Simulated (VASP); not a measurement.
# Bands of InSb along high-symmetry lines

InSb (space group F4̄3m, No. 216), with a = 6.391 Å. The bands below were taken from an LDA calculation by VASP (10 × 10 × 10 k-points). Zero is the Fermi level.

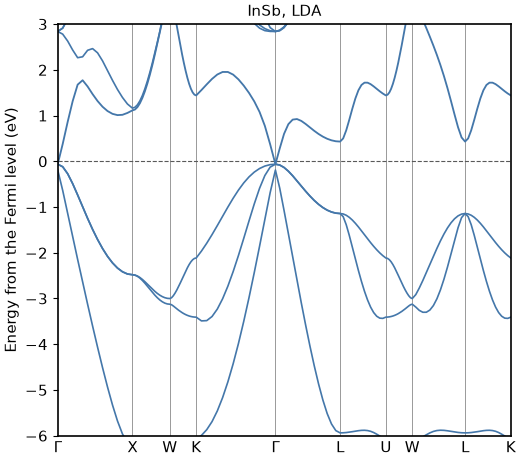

There is no gap: one band passes through the Fermi level on the path. It runs from −0.06 eV at Γ to 3.52 eV at W. No spin–orbit coupling is included, which for Sb and In changes the bands noticeably.

The run (VASP, SCF and bands, LDA, InSb, 2 atoms, k-mesh 10×10×10, cutoff 400 eV) took 54 s on 2 MPI ranks of AMD EPYC 7R43 (Zen 3), shared host.
